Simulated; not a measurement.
# ZnO seen along its three axes

ZnO (space group P4₂/mnm, No. 136), with a = 5.515 Å and c = 3.242 Å. This is the relaxed structure, by PBEsol.

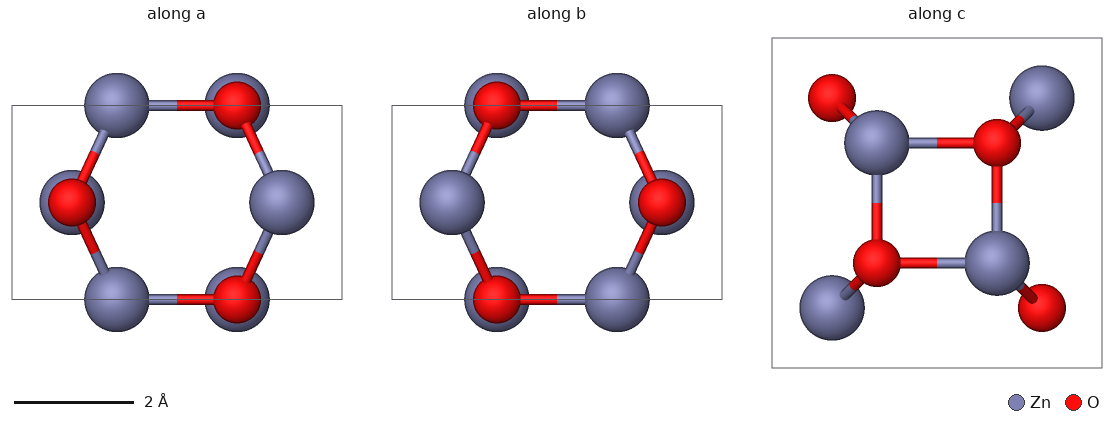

Down c the outline of the cell is a square, 5.52 Å on a side. The other two views show the cell's height c = 3.24 Å.

Atoms that lie behind one another merge in such a view: the 12 balls drawn show at 6 places down a, 6 places down b and 8 places down c.

ZnO normally takes another structure (P6₃mc).

Measured cost: 17 s on 4 threads of Arm Neoverse V2, shared host (cell relaxation, PBEsol, ZnO, 8 atoms, k-mesh 4×4×8, cutoff 600 eV).
